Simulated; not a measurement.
Single-point calculation of HfO$_{2}$

The run: single-point calculation of HfO$_{2}$ (6 atoms in the cell). Method and program: DFT, PBE, plane waves, PAW, no spin polarisation.

The structure derives from a Materials Project entry.

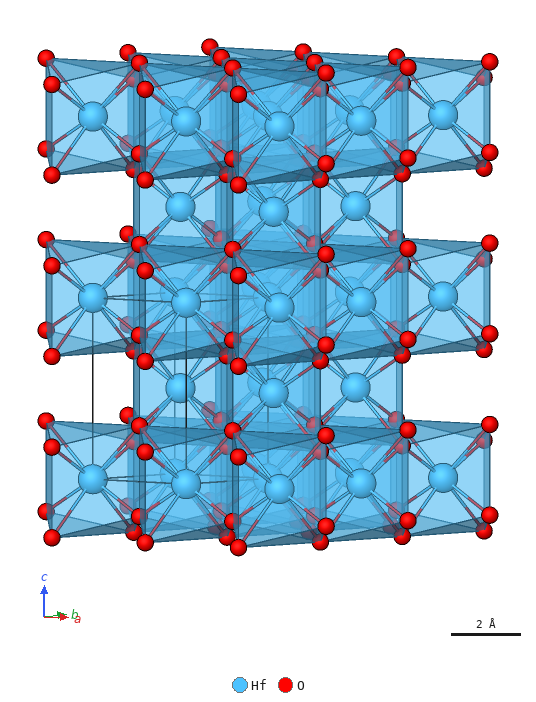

The structure as given in the input (polyhedral view of the cell of the calculation, repeated 2 × 2 × 2, seen at an oblique angle; polyhedra are completed across the faces of the cell).

Input:
```yaml
crystal:
  lattice:
    - [3.6038962539, 0.0, 0.0]
    - [0.0, 3.6038962539, 0.0]
    - [0.0, 0.0, 5.2749937097]
  atoms:
    - { symbol: Hf, position: [0.5, 0.5, 0.5] }
    - { symbol: Hf, position: [0.0, 0.0, 0.0] }
    - { symbol: O, position: [0.0, 0.5, 0.6921603656] }
    - { symbol: O, position: [0.5, 0.0, 0.8078396344] }
    - { symbol: O, position: [0.5, 0.0, 0.3078396344] }
    - { symbol: O, position: [0.0, 0.5, 0.1921603656] }
basis:
  ecutwfc: 420
kpoints:
  mp_grid: { grid: [4, 4, 2] }
  band_path:
    path:
      - [[0.0, 0.0, 0.0], [0.0, 0.5, 0.0], [0.5, 0.5, 0.0], [0.0, 0.0, 0.0], [0.0, 0.0, 0.5], [0.0, 0.5, 0.5], [0.5, 0.5, 0.5], [0.0, 0.0, 0.5]]
      - [[0.0, 0.5, 0.0], [0.0, 0.5, 0.5]]
      - [[0.5, 0.5, 0.0], [0.5, 0.5, 0.5]]
    npoints: 14
hamiltonian:
  xc: pbe
scf:
  occupations: { method: fixed }
  n_extra_bands: 15
output:
  forces: true
  stress: true
  eigenvalues: true
  populations: true
  dos: { projected: true, de: 0.02, nscf_kmesh: { grid: [6, 6, 3] } }
  bader: true
  write_density: true
  write_potential: true
  elf: true
  volumetric_format: npy
```

Launched with:
```bash
dft run input.yaml --threads 1 --pin off --max-ram 2560MiB --backend cpu --events-out ev --progress --plain --runs-dir out
```

The program's output:
```
scf.n_extra_bands = 15 over 38 filled bands (N_el = 76.0): the run solves 53 bands
Engine: dft, x86_64-unknown-linux-gnu
Pseudopotentials: kind: paw
Pseudopotential: Hf, paw, valence charge 26, recommended cutoff 420 eV (normal), Hf.paw
Pseudopotential: O, paw, valence charge 6, recommended cutoff 420 eV (normal), O.paw
Functional definition: PBE
  parameter kappa = 0.804
  parameter beta = 0.06672455060314922
  exchange = pbe_x(kappa = kappa, mu = beta*pi^2/3)
  correlation = pbe_c(beta = beta)
Crystal: 6 atoms, lattice volume = 68.512 Å³
Basis set: ecut = 420 eV, 1321 PW (Γ), exchange–correlation on 50×50×72 points (8 copies of the dense FFT grid, shifted against one another)
Bands: 53, of which v1, the nominal top of the filled ones, is band 38 counted from 1 (37 counted from 0)
Symmetry: 16 space group operations
Space group: P42/nmc (ITA 137), of the structure as read, at distance tolerance 4.1e-5 Å
k-points: 12 of 32
Non-local potential: Hf, projectors of the file, l = 0: 3, l = 1: 2, l = 2: 2, l = 3: 3
Non-local potential: O, projectors of the file, l = 0: 2, l = 1: 2, l = 2: 1
PAW form: soft (Blöchl's): semilocal exchange-correlation on the pseudo side does not see the compensation charge
PAW one-centre angular grid: Hf, 590 points (default); XC on 64 Gauss nodes
PAW one-centre angular grid: O, 110 points (default); XC on 64 Gauss nodes
Initial density: superposition of atomic densities (neutral atoms: chi_scale 0, normalization atom), corrected by the library's trained network
Initial wavefunctions: pseudopotential atomic-orbital guess
Functional: x = pbe(κ = 0.804, μ = 0.2195149727645171), c = pbe(β = 0.06672455060314922)
SCF iter   1: F=—  HF=-33723.017155 eV  |F-HF|=—  |Δ(HF+E_count)|=         —  Δρ=3.03e-3  dr2=1.75e-3  ethr=1.77e-3  ⟨swp⟩=4.0  Hψ=1786  notcnv=0  defer=130
preconditioner: auto → Resta (q_TF=auto, 2.776 Å⁻¹)  ε∞=4.4  [insulator: Δε(μ)=4.671 eV  Ē_g=20.636 eV  n_scr=28 (ndim 8)  ℏωp=38.1 eV  f_vac=0.063  ε∞_Penn≈4.4]
SCF iter   2: F=—  HF=-33723.018220 eV  |F-HF|=—  |Δ(HF+E_count)|=   1.07e-3  Δρ=1.59e-3  dr2=5.73e-4  ethr=2.31e-6  ⟨swp⟩=2.3  Hψ=1199  notcnv=0  defer=156
SCF iter   3: F=—  HF=-33723.018653 eV  |F-HF|=—  |Δ(HF+E_count)|=   4.33e-4  Δρ=6.05e-4  dr2=1.86e-4  ethr=7.53e-7  ⟨swp⟩=2.0  Hψ=910  notcnv=0  defer=156
SCF iter   4: F=—  HF=-33723.018625 eV  |F-HF|=—  |Δ(HF+E_count)|=   2.82e-5  Δρ=1.46e-4  dr2=1.23e-5  ethr=2.45e-7  ⟨swp⟩=2.0  Hψ=870  notcnv=0  defer=116
SCF iter   5: F=—  HF=-33723.018537 eV  |F-HF|=—  |Δ(HF+E_count)|=   8.84e-5  Δρ=6.75e-5  dr2=2.92e-6  ethr=1.61e-8  ⟨swp⟩=2.0  Hψ=870  notcnv=0  defer=116
SCF iter   6: F=—  HF=-33723.018538 eV  |F-HF|=—  |Δ(HF+E_count)|=   1.23e-6  Δρ=2.55e-5  dr2=5.33e-7  ethr=3.84e-9  ⟨swp⟩=2.4  Hψ=1018  notcnv=0  defer=116
SCF iter   7: F=-33723.018538 eV  HF=-33723.018538 eV  |F-HF|=9.27e-8  |Δ(HF+E_count)|=   4.87e-7  Δρ=1.16e-5  dr2=6.14e-8  ethr=1.32e-10  ⟨swp⟩=13.2  Hψ=5123  notcnv=0
SCF 1 converged in 7 iterations: F = -33723.018538 eV  dr2 = 6.14e-8
  greatest PAW one-centre occupation: 0.999 electrons in one spin orbital (limit 2), on the Hf atom at site 1 (counted from 0), in its partial waves of l = 0
NSCF: frozen V_eff on 129 k-points
NSCF: frozen V_eff on 20 k-points
SCF converged after 7 iterations
Free energy (F): -33723.018538 eV
Harris-Foulkes:  -33723.018538 eV  (|F-HF|=9.27e-8)
Internal energy: -33723.018538 eV  (E = F + TS)
E sigma→0 (E₀):  -33723.018538 eV
Fermi energy:    14.320158 eV
--- Per-component energies (eV) ---
  E_band       = 27.036648
  E_kinetic    = 1541.958337
  E_local      = -11860.047541  (includes V_loc(G=0)·N_el)
  E_nonlocal   = -2294.315227
  E_hartree    = 5419.694814
  E_xc         = -895.023362
  E_vxc        = -908.883259  (∫ρ·V_xc dr)
  E_paw        = -14485.925833  (= ΣΔE_a)
  E_vpaw       = 2708.938671  (= ΣTr[D̂ρ^β])
  E_aug_tail   = 0.010051  (compensation charges beyond the density's cutoff)
  E_ewald      = -11149.369778
  E_smearing   = -0.000000  (= −TS)
  E_closure    = -0.000000  (closes the sum)
  Σ components = -33723.018538   (vs F -33723.018538, Δ=0.00e0)
--- Forces (eV/Å), atoms counted from 1 ---
  atom   1  Hf     0.00000000     0.00000000    -0.00000000
  atom   2  Hf    -0.00000000     0.00000000     0.00000000
  atom   3  O      0.00000000     0.00000000     0.00004987
  atom   4  O     -0.00000000     0.00000000    -0.00004987
  atom   5  O     -0.00000000     0.00000000    -0.00004987
  atom   6  O      0.00000000     0.00000000     0.00004987
  max |Σ_I F_I| component: 1.39e-17 eV/Å
--- Stress (GPa, compression-positive) ---
        0.001841       0.000000      -0.000000
        0.000000       0.001841      -0.000000
       -0.000000      -0.000000       0.005216
  P = ⅓ Tr σ = 0.0030 GPa (0.030 kbar)
--- Band table (eV; the first three rows and the last of 12) ---
  k-point 0: bands = ["-46.0134", "-46.0004", "-15.0032", "-14.6754", "-14.6754", "-14.6473", "-14.5841", "-14.5841", "-3.5374", "-2.0285", "-1.8009", "-1.3276", "4.1011", "4.1011", "4.1057", "4.1103", "4.1103", "4.1298", "4.1373", "4.1409", "4.1409", "4.1512", "4.1548", "4.1548", "4.1576", "4.3038", "9.2948", "9.7686", "9.9916", "9.9916", "11.8042", "11.8042", "12.9735", "12.9735", "13.4982", "14.1573", "14.2578", "14.2578", "18.9993", "19.0167", "20.1677", "20.3247", "20.6808", "21.6437", "23.1067", "23.1067", "24.7128", "24.7128", "25.2737", "27.5754", "27.5945", "28.8465", "29.7456"]
  k-point 1: bands = ["-46.0069", "-46.0069", "-14.8321", "-14.8321", "-14.6323", "-14.6323", "-14.6275", "-14.6275", "-2.7458", "-2.7458", "-1.6706", "-1.6706", "4.1042", "4.1042", "4.1136", "4.1136", "4.1178", "4.1178", "4.1383", "4.1383", "4.1404", "4.1404", "4.1503", "4.1503", "4.2070", "4.2070", "10.4457", "10.4457", "10.8129", "10.8129", "11.1140", "11.1140", "11.6850", "11.6850", "13.5930", "13.5930", "14.3202", "14.3202", "19.6100", "19.6100", "19.9344", "19.9344", "22.6835", "22.6835", "23.4306", "23.4306", "23.8897", "23.8897", "23.9140", "23.9140", "28.4531", "28.4531", "30.8609"]
  k-point 2: bands = ["-46.0092", "-46.0000", "-14.9345", "-14.8006", "-14.7314", "-14.6731", "-14.6562", "-14.5916", "-3.0662", "-1.9721", "-1.7955", "-1.4502", "4.0917", "4.1018", "4.1065", "4.1117", "4.1170", "4.1285", "4.1303", "4.1371", "4.1396", "4.1424", "4.1514", "4.1562", "4.1578", "4.2458", "9.3574", "9.9687", "10.3837", "11.0392", "11.4751", "11.8469", "12.4831", "12.4915", "13.3578", "13.5445", "13.9835", "14.2349", "19.4060", "19.7810", "19.9406", "20.3266", "21.5789", "22.0288", "22.4569", "23.1502", "23.4308", "24.4288", "24.6517", "26.8348", "27.6349", "28.5014", "29.1317"]
  k-point 11: bands = ["-45.9978", "-45.9978", "-14.8839", "-14.8839", "-14.8839", "-14.8839", "-14.7308", "-14.7308", "-1.7110", "-1.7110", "-1.7110", "-1.7110", "4.0937", "4.0937", "4.1002", "4.1002", "4.1129", "4.1129", "4.1129", "4.1129", "4.1202", "4.1202", "4.1662", "4.1662", "4.1662", "4.1662", "9.9933", "9.9933", "10.0465", "10.0465", "12.4994", "12.4994", "12.4994", "12.4994", "12.8499", "12.8499", "14.2354", "14.2354", "20.1359", "20.1359", "20.5805", "20.5805", "21.3859", "21.3859", "21.3859", "21.3859", "23.3313", "23.3313", "27.8759", "27.8759", "28.4311", "28.4311", "30.3758"]
--- Löwdin populations: 6 sites ---
  site symbol       q [e]
     0     Hf     24.5488
     1     Hf     24.5488
     2      O      6.6787
     3      O      6.6787
     4      O      6.6787
     5      O      6.6787
  spilling = 0.002472 (of n_electrons = 76.000000)
--- Bader charges: 6 sites ---
  site symbol  charge [e]  shift [e]
     0     Hf      2.6574     0.0050
     1     Hf      2.6574     0.0050
     2      O     -1.3287     0.0025
     3      O     -1.3287     0.0025
     4      O     -1.3287     0.0025
     5      O     -1.3287     0.0025
  estimated error of the sums over rays = 6.5e-4 e
```

Results in brief:

| quantity | value |
| --- | --- |
| outcome | converged |
| space group (tolerance 0.01 Å) | P4₂/nmc (137) |
| electrons treated | 76 |
| free energy | −33723.0185 eV |
| Fermi energy | 14.320 eV |
| gap on the k-point mesh | 4.68 eV |
| gap on the band path | 4.68 eV |
| pressure | 0.00 GPa |
| largest force (length of the vector) | under 0.001 eV/Å |
| hardware | 1 thread of Intel Xeon @ 2.90GHz (Ice Lake), 192 GiB of memory available, shared host |
| wall time | 78 s |
| peak memory | 0.5 GiB |

These settings are looser than, or depart from, a standard set-up, so the numbers are not reference values for this system. Spin–orbit coupling is left out, which matters for Hf.
